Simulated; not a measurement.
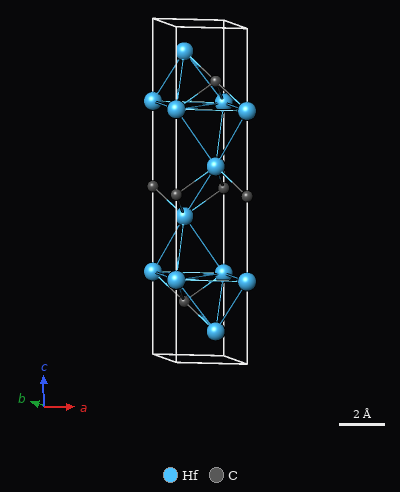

**Figure 1.** The input geometry (ball-and-stick view of the cell 3 times as large as that of the calculation, set on its symmetry axes, seen slightly off an axis).

## Geometry relaxation, with input and output: Hf₂C (part 1 of 2)

The run: geometry relaxation of Hf₂C (R-3m, 3 atoms in the cell). Method and program: DFT PBEsol, scalar-relativistic, plane waves, PAW, no spin polarisation.

The structure was made by swapping elements on the sites of another compound; it need not be a known phase. It belongs to a series of runs on one base structure; here: Ti -> Hf on all its sites, cell and atoms relaxed.

### Input file
```yaml
crystal:
  lattice:
    - [1.6036989146, 0.9258960001, 5.0144291462]
    - [-1.6036989146, 0.9258960001, 5.0144291462]
    - [0.0, -1.8517920001, 5.0144291462]
  atoms:
    - { symbol: Hf, position: [0.2458180105, 0.2458180105, 0.2458180105] }
    - { symbol: Hf, position: [0.7541819895, 0.7541819895, 0.7541819895] }
    - { symbol: C, position: [0.5, 0.5, 0.5] }
basis:
  ecutwfc: 420
kpoints:
  mp_grid: { grid: [6, 6, 6] }
hamiltonian:
  xc: pbesol
scf:
  occupations: { method: gaussian, width: 0.1 }
output:
  forces: true
  stress: true
  eigenvalues: true
relax:
  adjacent_minimum: "off"
  f_tol: 0.05
  max_steps: 60
  cell: { stress_tol: 0.5 }
```

Launch command:
```bash
dft run input.yaml --threads 1 --pin off --max-ram 2560MiB --backend cpu --events-out ev --progress --plain --runs-dir out
```

### Output
```
basis.fft_grid_basis auto: the FFT boxes are laid along the combinations [[1, 0, -1], [0, 1, -1], [0, 0, 1]] of the cell's own vectors, 3.207, 3.207 and 5.345 Å long. The dense box has 24×24×36 points. Along the cell's own vectors, as sized, it would have 36×36×36, 2.25 times as many. Of the 12 symmetry operations that the crystal satisfies within crystal.symmetry.tolerance (time reversal apart; of a slab, those that keep its plane) the dense box along the cell's own vectors carries 12, and the one as laid loses 8 of those. basis.fft_grid_basis: typed keeps the cell's own vectors: state it where this run's energies or levels are differenced outside the engine with another run's, or held beside a run that keeps those vectors.
Engine: dft, x86_64-unknown-linux-gnu
Pseudopotentials: kind: paw
Pseudopotential: Hf, paw, valence charge 26, recommended cutoff 420 eV (normal), Hf.paw
Pseudopotential: C, paw, valence charge 4, recommended cutoff 420 eV (normal), C.paw
Functional definition: PBEsol
  exchange = pbesol_x
  correlation = pbesol_c
Crystal: 3 atoms, lattice volume = 44.674 Å³
Basis set: ecut = 420 eV, 881 PW (Γ), FFT grids on a1−a3, a2−a3, a3, exchange–correlation on 48×48×72 points (8 copies of the dense FFT grid, shifted against one another)
Bands: 34, of which v1, the nominal top of the filled ones, is band 28 counted from 1 (27 counted from 0)
Symmetry: 12 space group operations
Space group: R-3m (ITA 166), of the structure as read, at distance tolerance 3.5e-5 Å
k-points: 32 of 216
Non-local potential: Hf, projectors of the file, l = 0: 3, l = 1: 2, l = 2: 2, l = 3: 3
Non-local potential: C, projectors of the file, l = 0: 2, l = 1: 2, l = 2: 1
PAW form: soft (Blöchl's): semilocal exchange-correlation on the pseudo side does not see the compensation charge
PAW frozen core: Hf, regenerated for the run's functional, and the local potential with it (the file was generated under x = pbe(κ = 0.804, μ = 0.2195149727645171), c = pbe(β = 0.06672455060314922))
PAW frozen core: C, regenerated for the run's functional, and the local potential with it (the file was generated under x = pbe(κ = 0.804, μ = 0.2195149727645171), c = pbe(β = 0.06672455060314922))
PAW one-centre angular grid: Hf, 590 points (default); XC on 64 Gauss nodes
PAW one-centre angular grid: C, 110 points (default); XC on 64 Gauss nodes
Initial density: superposition of atomic densities (neutral atoms: chi_scale 0, normalization atom), corrected by the library's trained network
Initial wavefunctions: pseudopotential atomic-orbital guess
Functional: x = pbesol(κ = 0.804, μ = 0.12345679012345678), c = pbesol(β = 0.046)
SCF iter   1: F=—  HF=-31444.685094 eV  |F-HF|=—  |Δ(HF+E_count)|=         —  Δρ=8.50e-3  dr2=4.19e-2  ethr=1.77e-3  ⟨swp⟩=5.1  Hψ=3571  notcnv=0
preconditioner: auto → Kerker (q_TF=auto, 2.833 Å⁻¹)  [metal: Δε(μ)=0.032 eV  Ē_g=17.626 eV  σ=0.100 eV  W_gap=0.18  n_scr=22 (ndim 8)  ℏωp=40.1 eV  f_vac=0.000  D(μ)=2.66/eV (n_scr^D=28)]
SCF iter   2: F=—  HF=-31444.676977 eV  |F-HF|=—  |Δ(HF+E_count)|=   8.12e-3  Δρ=4.63e-3  dr2=1.61e-2  ethr=7.49e-5  ⟨swp⟩=1.4  Hψ=1363  notcnv=0  defer=2
SCF iter   3: F=—  HF=-31444.673497 eV  |F-HF|=—  |Δ(HF+E_count)|=   3.48e-3  Δρ=1.26e-3  dr2=1.80e-3  ethr=2.87e-5  ⟨swp⟩=2.0  Hψ=1678  notcnv=0  defer=2
SCF iter   4: F=—  HF=-31444.672882 eV  |F-HF|=—  |Δ(HF+E_count)|=   6.16e-4  Δρ=7.28e-4  dr2=4.78e-4  ethr=3.22e-6  ⟨swp⟩=2.1  Hψ=1951  notcnv=0  defer=2
SCF iter   5: F=—  HF=-31444.672659 eV  |F-HF|=—  |Δ(HF+E_count)|=   2.23e-4  Δρ=2.88e-4  dr2=6.61e-5  ethr=8.53e-7  ⟨swp⟩=2.0  Hψ=1681  notcnv=0  defer=2
SCF iter   6: F=—  HF=-31444.672635 eV  |F-HF|=—  |Δ(HF+E_count)|=   2.33e-5  Δρ=6.28e-5  dr2=3.44e-6  ethr=1.18e-7  ⟨swp⟩=2.1  Hψ=2004  notcnv=0  defer=2
SCF iter   7: F=—  HF=-31444.672635 eV  |F-HF|=—  |Δ(HF+E_count)|=   4.77e-7  Δρ=1.98e-5  dr2=2.54e-7  ethr=6.14e-9  ⟨swp⟩=2.3  Hψ=1771  notcnv=0  defer=2
SCF iter   8: F=-31444.672635 eV  HF=-31444.672635 eV  |F-HF|=9.39e-9  |Δ(HF+E_count)|=   2.35e-7  Δρ=6.44e-6  dr2=1.78e-8  ethr=1.79e-10  ⟨swp⟩=11.2  Hψ=6485  notcnv=0
SCF 1 converged in 8 iterations: F = -31444.672635 eV  dr2 = 1.78e-8
  greatest PAW one-centre occupation: 0.998 electrons in one spin orbital (limit 2), on the Hf atom at site 1 (counted from 0), in its partial waves of l = 0
relax step   1: F+E_penalty+E_count = -31444.67263461 eV  Δ(F+E_penalty+E_count) = +0.000e0 eV  max|allowed force component| = 1.016e0 eV/Å  Δτ_max = 0.0000 Å  P = +14.967 GPa  Ω = 44.674 Å³  (8 SCF iters, dr2 threshold 1.00e-7 eV, accepted)
Crystal: 3 atoms, lattice volume = 48.629 Å³
Basis set: ecut = 420 eV, 977 PW (Γ), FFT grids on a1−a3, a2−a3, a3, exchange–correlation on 48×48×72 points (8 copies of the dense FFT grid, shifted against one another)
Initial density: handed on by an earlier stage of this run
Initial wavefunctions: those handed on with the density
iter 1 solved again at ethr=3.13e-4 eV; its pass at ethr=3.10e-3 eV (dr2=1.75e-1 eV) is discarded
SCF iter   1: F=—  HF=-31444.858887 eV  |F-HF|=—  |Δ(HF+E_count)|=         —  Δρ=1.33e-2  dr2=1.78e-1  ethr=3.13e-4  ⟨swp⟩=1.1  Hψ=5474  notcnv=0
preconditioner: auto → Kerker (q_TF=auto, 2.793 Å⁻¹)  [metal: Δε(μ)=0.039 eV  Ē_g=17.521 eV  σ=0.100 eV  W_gap=0.21  n_scr=22 (ndim 8)  ℏωp=38.4 eV  f_vac=0.000  D(μ)=2.66/eV (n_scr^D=28)]
SCF iter   2: F=—  HF=-31444.829924 eV  |F-HF|=—  |Δ(HF+E_count)|=   2.90e-2  Δρ=4.57e-3  dr2=3.36e-2  ethr=3.13e-4  ⟨swp⟩=2.0  Hψ=1495  notcnv=0
SCF iter   3: F=—  HF=-31444.825286 eV  |F-HF|=—  |Δ(HF+E_count)|=   4.64e-3  Δρ=2.13e-3  dr2=7.07e-3  ethr=6.00e-5  ⟨swp⟩=2.0  Hψ=1703  notcnv=0
SCF iter   4: F=—  HF=-31444.822482 eV  |F-HF|=—  |Δ(HF+E_count)|=   2.80e-3  Δρ=1.61e-3  dr2=3.57e-3  ethr=1.26e-5  ⟨swp⟩=2.0  Hψ=1696  notcnv=0
SCF iter   5: F=—  HF=-31444.821998 eV  |F-HF|=—  |Δ(HF+E_count)|=   4.84e-4  Δρ=9.14e-4  dr2=2.80e-4  ethr=6.38e-6  ⟨swp⟩=2.0  Hψ=2000  notcnv=0
SCF iter   6: F=—  HF=-31444.821430 eV  |F-HF|=—  |Δ(HF+E_count)|=   5.69e-4  Δρ=1.75e-4  dr2=1.06e-5  ethr=5.00e-7  ⟨swp⟩=3.1  Hψ=2485  notcnv=0
SCF iter   7: F=—  HF=-31444.821431 eV  |F-HF|=—  |Δ(HF+E_count)|=   9.87e-7  Δρ=1.31e-4  dr2=6.34e-6  ethr=1.89e-8  ⟨swp⟩=2.8  Hψ=1972  notcnv=0
SCF iter   8: F=—  HF=-31444.821429 eV  |F-HF|=—  |Δ(HF+E_count)|=   1.36e-6  Δρ=2.41e-5  dr2=3.36e-7  ethr=1.13e-8  ⟨swp⟩=2.0  Hψ=1180  notcnv=0
SCF iter   9: F=-31444.821429 eV  HF=-31444.821429 eV  |F-HF|=4.59e-8  |Δ(HF+E_count)|=   6.82e-8  Δρ=7.25e-6  dr2=1.89e-8  ethr=5.36e-10  ⟨swp⟩=6.2  Hψ=4713  notcnv=0
SCF 2 converged in 9 iterations: F = -31444.821429 eV  dr2 = 1.89e-8
  greatest PAW one-centre occupation: 0.998 electrons in one spin orbital (limit 2), on the Hf atom at site 1 (counted from 0), in its partial waves of l = 3
relax step   2: F+E_penalty+E_count = -31444.82142915 eV  Δ(F+E_penalty+E_count) = -1.488e-1 eV  max|allowed force component| = 1.100e-1 eV/Å  Δτ_max = 0.0013 Å  P = -2.753 GPa  Ω = 48.629 Å³  energy of the carried Pulay correction = -4.700e-3 eV  (9 SCF iters, dr2 threshold 3.00e-7 eV, accepted)
Crystal: 3 atoms, lattice volume = 47.745 Å³
Basis set: ecut = 420 eV, 923 PW (Γ), FFT grids on a1−a3, a2−a3, a3, exchange–correlation on 48×48×72 points (8 copies of the dense FFT grid, shifted against one another)
iter 1 solved again at ethr=2.67e-6 eV; its pass at ethr=3.10e-3 eV (dr2=1.50e-3 eV) is discarded
SCF iter   1: F=—  HF=-31444.828501 eV  |F-HF|=—  |Δ(HF+E_count)|=         —  Δρ=1.95e-3  dr2=1.55e-3  ethr=2.67e-6  ⟨swp⟩=2.2  Hψ=5647  notcnv=0
preconditioner: auto → Kerker (q_TF=auto, 2.802 Å⁻¹)  [metal: Δε(μ)=0.005 eV  Ē_g=17.476 eV  σ=0.100 eV  W_gap=0.03  n_scr=22 (ndim 8)  ℏωp=38.8 eV  f_vac=0.000  D(μ)=2.61/eV (n_scr^D=28)]
SCF iter   2: F=—  HF=-31444.828156 eV  |F-HF|=—  |Δ(HF+E_count)|=   3.46e-4  Δρ=9.59e-4  dr2=4.94e-4  ethr=2.67e-6  ⟨swp⟩=2.4  Hψ=1870  notcnv=0
SCF iter   3: F=—  HF=-31444.828058 eV  |F-HF|=—  |Δ(HF+E_count)|=   9.80e-5  Δρ=3.37e-4  dr2=1.09e-4  ethr=8.83e-7  ⟨swp⟩=2.0  Hψ=1711  notcnv=0
SCF iter   4: F=—  HF=-31444.828021 eV  |F-HF|=—  |Δ(HF+E_count)|=   3.70e-5  Δρ=1.81e-4  dr2=2.85e-5  ethr=1.94e-7  ⟨swp⟩=2.0  Hψ=1983  notcnv=0
SCF iter   5: F=—  HF=-31444.828013 eV  |F-HF|=—  |Δ(HF+E_count)|=   7.52e-6  Δρ=5.37e-5  dr2=1.90e-6  ethr=5.09e-8  ⟨swp⟩=3.0  Hψ=1858  notcnv=0
SCF iter   6: F=—  HF=-31444.828013 eV  |F-HF|=—  |Δ(HF+E_count)|=   3.71e-7  Δρ=1.37e-5  dr2=1.21e-7  ethr=5.36e-10  ⟨swp⟩=3.2  Hψ=5038  notcnv=0
SCF iter   7: F=-31444.828013 eV  HF=-31444.828013 eV  |F-HF|=9.11e-9  |Δ(HF+E_count)|=   4.24e-8  Δρ=3.59e-6  dr2=1.31e-8  ethr=2.17e-10  ⟨swp⟩=4.4  Hψ=4128  notcnv=0
SCF 3 converged in 7 iterations: F = -31444.828013 eV  dr2 = 1.31e-8
relax step   3: F+E_penalty+E_count = -31444.82801268 eV  Δ(F+E_penalty+E_count) = -6.584e-3 eV  max|allowed force component| = 1.421e-1 eV/Å  Δτ_max = 0.0102 Å  P = -0.193 GPa  Ω = 47.745 Å³  energy of the carried Pulay correction = -3.685e-3 eV  (7 SCF iters, dr2 threshold 3.00e-7 eV, accepted)
Crystal: 3 atoms, lattice volume = 47.807 Å³
iter 1 solved again at ethr=4.98e-6 eV; its pass at ethr=3.10e-3 eV (dr2=2.79e-3 eV) is discarded
SCF iter   1: F=—  HF=-31444.829515 eV  |F-HF|=—  |Δ(HF+E_count)|=         —  Δρ=1.48e-3  dr2=2.66e-3  ethr=4.98e-6  ⟨swp⟩=1.9  Hψ=4421  notcnv=0
preconditioner: auto → Kerker (q_TF=auto, 2.801 Å⁻¹)  [metal: Δε(μ)=0.005 eV  Ē_g=17.505 eV  σ=0.100 eV  W_gap=0.03  n_scr=22 (ndim 8)  ℏωp=38.7 eV  f_vac=0.000  D(μ)=2.60/eV (n_scr^D=28)]
SCF iter   2: F=—  HF=-31444.829149 eV  |F-HF|=—  |Δ(HF+E_count)|=   3.66e-4  Δρ=7.62e-4  dr2=9.62e-4  ethr=4.76e-6  ⟨swp⟩=1.9  Hψ=1166  notcnv=0
SCF iter   3: F=—  HF=-31444.828936 eV  |F-HF|=—  |Δ(HF+E_count)|=   2.13e-4  Δρ=2.09e-4  dr2=1.05e-4  ethr=1.72e-6  ⟨swp⟩=2.0  Hψ=1228  notcnv=0
SCF iter   4: F=—  HF=-31444.828906 eV  |F-HF|=—  |Δ(HF+E_count)|=   2.96e-5  Δρ=7.23e-5  dr2=3.48e-6  ethr=1.87e-7  ⟨swp⟩=2.0  Hψ=1733  notcnv=0
SCF iter   5: F=—  HF=-31444.828899 eV  |F-HF|=—  |Δ(HF+E_count)|=   7.38e-6  Δρ=5.90e-5  dr2=1.43e-6  ethr=6.21e-9  ⟨swp⟩=3.3  Hψ=2577  notcnv=0
SCF iter   6: F=-31444.828899 eV  HF=-31444.828899 eV  |F-HF|=8.32e-8  |Δ(HF+E_count)|=   3.35e-7  Δρ=1.05e-5  dr2=7.88e-8  ethr=5.36e-10  ⟨swp⟩=4.0  Hψ=4571  notcnv=0
SCF 4 converged in 6 iterations: F = -31444.828899 eV  dr2 = 7.88e-8
relax step   4: F+E_penalty+E_count = -31444.82889855 eV  Δ(F+E_penalty+E_count) = -8.859e-4 eV  max|allowed force component| = 3.008e-2 eV/Å  Δτ_max = 0.0075 Å  P = +0.142 GPa  Ω = 47.807 Å³  energy of the carried Pulay correction = -3.756e-3 eV  (6 SCF iters, dr2 threshold 3.00e-7 eV, accepted)
Basis set: ecut = 420 eV, 923 PW (Γ), FFT grids on a1−a3, a2−a3, a3, exchange–correlation on 48×48×80 points (8 copies of the dense FFT grid, shifted against one another)
Initial wavefunctions: pseudopotential atomic-orbital guess (no wavefunctions were taken with the density)
iter 1 solved again at ethr=4.34e-8 eV; its pass at ethr=3.10e-3 eV (dr2=2.43e-5 eV) is discarded
SCF iter   1: F=—  HF=-31444.833467 eV  |F-HF|=—  |Δ(HF+E_count)|=         —  Δρ=2.58e-4  dr2=7.28e-6  ethr=4.34e-8  ⟨swp⟩=3.5  Hψ=6833  notcnv=0
preconditioner: auto → Kerker (q_TF=auto, 2.801 Å⁻¹)  [metal: Δε(μ)=0.009 eV  Ē_g=17.497 eV  σ=0.100 eV  W_gap=0.05  n_scr=22 (ndim 8)  ℏωp=38.7 eV  f_vac=0.000  D(μ)=2.60/eV (n_scr^D=28)]
SCF iter   2: F=—  HF=-31444.833469 eV  |F-HF|=—  |Δ(HF+E_count)|=   2.50e-6  Δρ=1.40e-4  dr2=2.08e-6  ethr=1.30e-8  ⟨swp⟩=2.1  Hψ=1966  notcnv=0
SCF iter   3: F=—  HF=-31444.833474 eV  |F-HF|=—  |Δ(HF+E_count)|=   4.63e-6  Δρ=7.83e-5  dr2=5.76e-7  ethr=3.71e-9  ⟨swp⟩=2.1  Hψ=1762  notcnv=0
SCF iter   4: F=—  HF=-31444.833474 eV  |F-HF|=—  |Δ(HF+E_count)|=   3.30e-7  Δρ=1.53e-5  dr2=4.75e-8  ethr=1.03e-9  ⟨swp⟩=2.2  Hψ=1436  notcnv=0
SCF iter   5: F=—  HF=-31444.833474 eV  |F-HF|=—  |Δ(HF+E_count)|=   3.40e-9  Δρ=2.36e-6  dr2=6.07e-9  ethr=8.47e-11  ⟨swp⟩=2.8  Hψ=2003  notcnv=0
SCF iter   6: F=-31444.833474 eV  HF=-31444.833474 eV  |F-HF|=3.75e-10  |Δ(HF+E_count)|=  9.53e-10  Δρ=7.04e-7  dr2=5.41e-10  ethr=5.36e-12  ⟨swp⟩=5.3  Hψ=4450  notcnv=0
SCF 5 converged in 6 iterations: F = -31444.833474 eV  dr2 = 5.41e-10
relax step   5: F+E_penalty+E_count = -31444.83347436 eV  Δ(F+E_penalty+E_count) = -4.576e-3 eV  max|allowed force component| = 2.803e-2 eV/Å  Δτ_max = 0.0000 Å  P = +0.222 GPa  Ω = 47.807 Å³  stress off target by 4.77e-1 GPa  SCF on the basis re-selected at this cell (its energy is not comparable with the rows above)  (6 SCF iters)
```

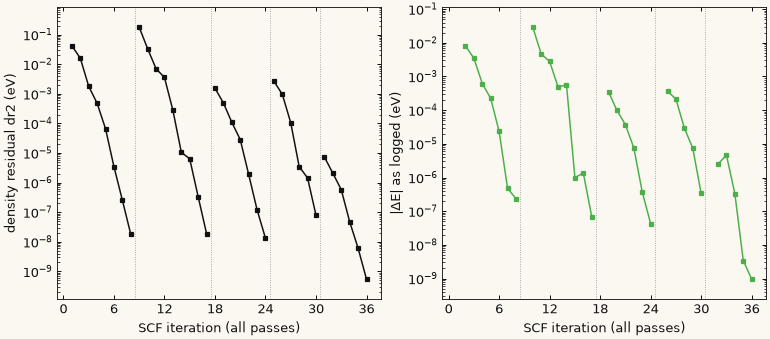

**Figure 2.** Convergence of the self-consistent field: density residual dr2 and size of the energy change against the SCF iteration. The dotted lines part the SCF passes of the relaxation: geometry steps, rejected trials and re-solves on a re-selected basis. The 5 passes take 6 to 9 iterations each, 36 in all.

Timing: the PBEsol cell relaxation behind this (3 atoms in its input) took 11 s of wall time on one thread of AMD EPYC 7R13 (Zen 3), with a peak memory of 0.43 GiB. The host was shared, so the time is rough. The program was a development build.
